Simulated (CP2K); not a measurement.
**HBS (hydrogen boron sulfide): PBE0/TZV2P-MOLOPT-PBE0-GTH (core potential)**

What is the energy change on altering one bond length of HBS (hydrogen boron sulfide) at PBE0/TZV2P-MOLOPT-PBE0-GTH (core potential)? 

The calculation is run with CP2K 2026.2.

10 further runs of the same task are left out: 8 that didn't finish, 2 set aside as unsound or not needed.

**Measured values to compare with.**

From NIST CCCBDB, for the gas: dipole moment 1.3 D.

The runs below are set against these values where they give the same quantity.

### 1 The structure to begin with

The species is HBS (3 atoms), meant as a singlet with charge 0. As SMILES, `B=S`. Geometry: relaxed at PBE0-D4/def2-TZVP.

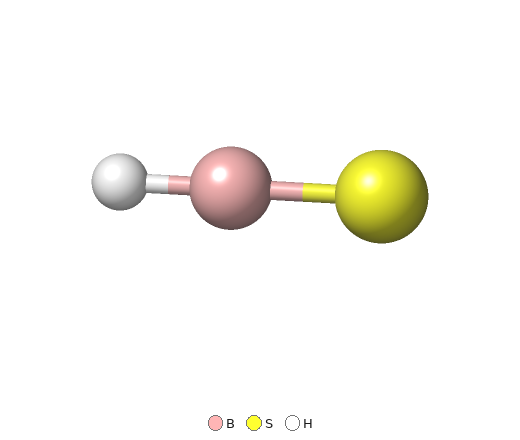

Viewed from a chosen angle; boron pink, sulfur yellow, hydrogen white.

### 2 The energy at PBE0/TZV2P-MOLOPT-PBE0-GTH (core potential)

The input, run.inp:

```
&GLOBAL
    PROJECT run
    RUN_TYPE ENERGY
    PRINT_LEVEL MEDIUM
&END GLOBAL

&FORCE_EVAL
    METHOD QUICKSTEP
    &DFT
        BASIS_SET_FILE_NAME BASIS_MOLOPT_UZH
        BASIS_SET_FILE_NAME BASIS_ADMM_UZH
        POTENTIAL_FILE_NAME POTENTIAL_UZH
        CHARGE 0
        MULTIPLICITY 1
        &QS
            METHOD GPW
            EPS_DEFAULT 1.0E-10
        &END QS
        &MGRID
            CUTOFF 400
            REL_CUTOFF 50
            NGRIDS 4
        &END MGRID
        &POISSON
            PERIODIC NONE
            POISSON_SOLVER MULTIPOLE
        &END POISSON
        &SCF
            SCF_GUESS ATOMIC
            EPS_SCF 1.0E-06
            MAX_SCF 80
            ADDED_MOS 5
            &DIAGONALIZATION
                ALGORITHM STANDARD
            &END DIAGONALIZATION
            &MIXING
                METHOD DIRECT_P_MIXING
                ALPHA 0.4
            &END MIXING
        &END SCF
        &XC
            &XC_FUNCTIONAL
                &PBE
                    SCALE_X 0.75
                    SCALE_C 1.0
                &END PBE
            &END XC_FUNCTIONAL
            &HF
                FRACTION 0.25
                &SCREENING
                    EPS_SCHWARZ 1.0E-09
                    SCREEN_ON_INITIAL_P F
                &END SCREENING
                &INTERACTION_POTENTIAL
                    POTENTIAL_TYPE COULOMB
                &END INTERACTION_POTENTIAL
                &MEMORY
                    MAX_MEMORY 1050
                &END MEMORY
            &END HF
        &END XC
        &AUXILIARY_DENSITY_MATRIX_METHOD
            ADMM_TYPE ADMMS
            EXCH_CORRECTION_FUNC PBEX
        &END AUXILIARY_DENSITY_MATRIX_METHOD
        &PRINT
            &MOMENTS
                PERIODIC F
                REFERENCE COM
                MAX_MOMENT 1
            &END MOMENTS
            &MO ON
                ENERGIES T
                OCCUPATION_NUMBERS T
                NDIGITS 6
                &EACH
                    QS_SCF 0
                &END EACH
                ADD_LAST NUMERIC
            &END MO
            &HIRSHFELD OFF
            &END HIRSHFELD
        &END PRINT
    &END DFT
    &SUBSYS
        &CELL
            ABC [angstrom] 7.8 7.3 9.7
            PERIODIC NONE
        &END CELL
        &COORD
            B     -0.038660    -0.014560     0.134750
            S      0.399170     0.147640    -1.393290
            H     -0.360510    -0.133080     1.258530
        &END COORD
        &TOPOLOGY
            &CENTER_COORDINATES
            &END CENTER_COORDINATES
        &END TOPOLOGY
        &KIND B
            BASIS_SET ORB TZV2P-MOLOPT-PBE0-GTH-q3
            BASIS_SET AUX_FIT admm-tzp-q3
            POTENTIAL GTH-PBE0-q3
        &END KIND
        &KIND S
            BASIS_SET ORB TZV2P-MOLOPT-PBE0-GTH-q6
            BASIS_SET AUX_FIT admm-tzp-q6
            POTENTIAL GTH-PBE0-q6
        &END KIND
        &KIND H
            BASIS_SET ORB TZV2P-MOLOPT-PBE0-GTH-q1
            BASIS_SET AUX_FIT admm-tzp-q1
            POTENTIAL GTH-PBE0-q1
        &END KIND
    &END SUBSYS
&END FORCE_EVAL
```

Run with:

```console
OMP_NUM_THREADS=1 cp2k.psmp run.inp > run.out
```

Standard output:

```text
CP2K| version string:                                       CP2K version 2026.2
[...]
 GLOBAL| Method name                                                        CP2K
[...]
 GLOBAL| Run type                                                         ENERGY
[...]
 DFT| Spin restricted Kohn-Sham (RKS) calculation                            RKS
 DFT| Multiplicity                                                             1
[...]
 DFT| Charge                                                                   0
[...]
 FUNCTIONAL| PBE:
 QS| Method:                                                                 GPW
[...]
 QS| Density cutoff [a.u.]:                                                200.0
[...]
 QS| Relative density cutoff [a.u.]:                                        25.0
[...]
                             - Atoms:                                          3
[...]
                             - Spherical basis functions:                     72
[...]
 Number of electrons:                                                         10
[...]
     1 P_Mix/Diag. 0.40E+00    1.9     1.65243814       -12.5174802450 -1.25E+01
[...]
    14 DIIS/Diag.  0.12E-05    1.3     0.00000068       -13.6257304877 -9.60E-12
  *** SCF run converged in    14 steps ***
[...]
  Overlap energy of the core charge distribution:               0.00000237594948
  Self energy of the core charge distribution:                -31.67605772282928
  Core Hamiltonian energy:                                      7.73266464056743
  Hartree energy:                                              13.89486476458268
  Exchange-correlation energy:                                 -2.76530259357815
  Hartree-Fock Exchange energy:                                -0.81190195244112
  Total energy:                                               -13.62573048774897
[...]
                     Mulliken Population Analysis
 #  Atom  Element  Kind  Atomic population                           Net charge
       1     B        1          2.796951                              0.203049
       2     S        2          6.220053                             -0.220053
       3     H        3          0.982996                              0.017004
 # Total charge                             10.000000                 -0.000000
[...]
  Dipole moment [Debye]
    X= -0.3880228E+00 Y= -0.1448109E+00 Z=  0.1328828E+01  Total=      1.3918751
 ENERGY| Total FORCE_EVAL ( QS ) energy [hartree]            -13.625730487748969
[...]
```

Wall time 20 s (1 thread of Arm Neoverse V1, shared host); peak memory 0.57 GiB.

### 3 The distorted shape

The input, qs.inp:

```
&GLOBAL
    PROJECT qs
    RUN_TYPE ENERGY
    PRINT_LEVEL MEDIUM
&END GLOBAL

&FORCE_EVAL
    METHOD Quickstep
    &DFT
        BASIS_SET_FILE_NAME BASIS_MOLOPT_UZH
        BASIS_SET_FILE_NAME BASIS_ADMM_UZH
        POTENTIAL_FILE_NAME POTENTIAL_UZH
        CHARGE 0
        MULTIPLICITY 1
        &QS
            METHOD GPW
            EPS_DEFAULT 1.0E-10
        &END QS
        &MGRID
            CUTOFF 400
            REL_CUTOFF 50
            NGRIDS 4
        &END MGRID
        &POISSON
            PERIODIC NONE
            POISSON_SOLVER MULTIPOLE
        &END POISSON
        &SCF
            SCF_GUESS ATOMIC
            EPS_SCF 1.0E-06
            MAX_SCF 100
            ADDED_MOS 5
            &DIAGONALIZATION
                ALGORITHM STANDARD
            &END DIAGONALIZATION
            &MIXING
                METHOD DIRECT_P_MIXING
                ALPHA 0.4
            &END MIXING
        &END SCF
        &XC
            &XC_FUNCTIONAL
                &PBE
                    SCALE_X 0.75
                    SCALE_C 1.0
                &END PBE
            &END XC_FUNCTIONAL
            &HF
                FRACTION 0.25
                &SCREENING
                    EPS_SCHWARZ 1.0E-09
                    SCREEN_ON_INITIAL_P F
                &END SCREENING
                &INTERACTION_POTENTIAL
                    POTENTIAL_TYPE COULOMB
                &END INTERACTION_POTENTIAL
                &MEMORY
                    MAX_MEMORY 1050
                &END MEMORY
            &END HF
        &END XC
        &AUXILIARY_DENSITY_MATRIX_METHOD
            ADMM_TYPE ADMMS
            EXCH_CORRECTION_FUNC PBEX
        &END AUXILIARY_DENSITY_MATRIX_METHOD
        &PRINT
            &MOMENTS
                PERIODIC F
                REFERENCE COM
                MAX_MOMENT 1
            &END MOMENTS
            &MO ON
                ENERGIES T
                OCCUPATION_NUMBERS T
                NDIGITS 6
                &EACH
                    QS_SCF 0
                &END EACH
                ADD_LAST NUMERIC
            &END MO
            &HIRSHFELD OFF
            &END HIRSHFELD
        &END PRINT
    &END DFT
    &SUBSYS
        &CELL
            ABC [angstrom] 7.8 7.3 9.8
            PERIODIC NONE
        &END CELL
        &COORD
            UNIT bohr
            B      0.0181754     0.0060811    -0.0639105
            S      0.8455542     0.3125947    -2.9514876
            H     -0.6812652    -0.2514848     2.3782770
        &END COORD
        &TOPOLOGY
            &CENTER_COORDINATES
            &END CENTER_COORDINATES
        &END TOPOLOGY
        &KIND B
            BASIS_SET ORB TZV2P-MOLOPT-PBE0-GTH-q3
            BASIS_SET AUX_FIT admm-tzp-q3
            POTENTIAL GTH-PBE0-q3
        &END KIND
        &KIND S
            BASIS_SET ORB TZV2P-MOLOPT-PBE0-GTH-q6
            BASIS_SET AUX_FIT admm-tzp-q6
            POTENTIAL GTH-PBE0-q6
        &END KIND
        &KIND H
            BASIS_SET ORB TZV2P-MOLOPT-PBE0-GTH-q1
            BASIS_SET AUX_FIT admm-tzp-q1
            POTENTIAL GTH-PBE0-q1
        &END KIND
    &END SUBSYS
&END FORCE_EVAL
```

Run with:

```console
OMP_NUM_THREADS=1 cp2k.psmp qs.inp > qs.out
```

Standard output:

```text
CP2K| version string:                                       CP2K version 2026.2
[...]
 GLOBAL| Method name                                                        CP2K
[...]
 GLOBAL| Run type                                                         ENERGY
[...]
 DFT| Spin restricted Kohn-Sham (RKS) calculation                            RKS
 DFT| Multiplicity                                                             1
[...]
 DFT| Charge                                                                   0
[...]
 FUNCTIONAL| PBE:
 QS| Method:                                                                 GPW
[...]
 QS| Density cutoff [a.u.]:                                                200.0
[...]
 QS| Relative density cutoff [a.u.]:                                        25.0
[...]
                             - Atoms:                                          3
[...]
                             - Spherical basis functions:                     72
[...]
 Number of electrons:                                                         10
[...]
     1 P_Mix/Diag. 0.40E+00    1.9     1.69562554       -12.2988990579 -1.23E+01
[...]
    14 DIIS/Diag.  0.16E-05    1.3     0.00000070       -13.6136184465 -1.76E-11
  *** SCF run converged in    14 steps ***
[...]
  Overlap energy of the core charge distribution:               0.00000139619307
  Self energy of the core charge distribution:                -31.67605772282928
  Core Hamiltonian energy:                                      7.61327472392394
  Hartree energy:                                              13.98155439845667
  Exchange-correlation energy:                                 -2.73229737935772
  Hartree-Fock Exchange energy:                                -0.80009386292318
  Total energy:                                               -13.61361844653649
[...]
                     Mulliken Population Analysis
 #  Atom  Element  Kind  Atomic population                           Net charge
       1     B        1          2.819058                              0.180942
       2     S        2          6.214913                             -0.214913
       3     H        3          0.966028                              0.033972
 # Total charge                             10.000000                 -0.000000
[...]
  Dipole moment [Debye]
    X= -0.3677839E+00 Y= -0.1372024E+00 Z=  0.1259888E+01  Total=      1.3196239
 ENERGY| Total FORCE_EVAL ( QS ) energy [hartree]            -13.613618446536494
[...]
```

Run time: 20 s. Hardware: 1 thread of Arm Neoverse V1, shared host; peak memory 0.57 GiB.

### 4 Results

At PBE0/TZV2P-MOLOPT-PBE0-GTH (core potential):

| quantity | value |
| --- | --- |
| first shape: total energy | -13.62573 Eh |
| first shape: dipole moment | 1.39 D |
| first shape: HOMO energy | -8.44 eV |
| first shape: LUMO energy | -1.10 eV |
| first shape: HOMO–LUMO gap | 7.34 eV |
| distorted shape: total energy | -13.61362 Eh |
| distorted shape: dipole moment | 1.32 D |
| distorted shape: HOMO energy | -8.48 eV |
| distorted shape: LUMO energy | -1.11 eV |
| distorted shape: HOMO–LUMO gap | 7.37 eV |
| energy change with the B1–H3 bond stretched from 1.175 to 1.351 Å | 0.330 eV |

In words: With the B1–H3 bond stretched from 1.175 to 1.351 Å the energy rises by 0.33 eV (31.8 kJ/mol). The measured dipole moment is 1.30 D (NIST CCCBDB); the computed value is 0.09 D (7 %) too high.
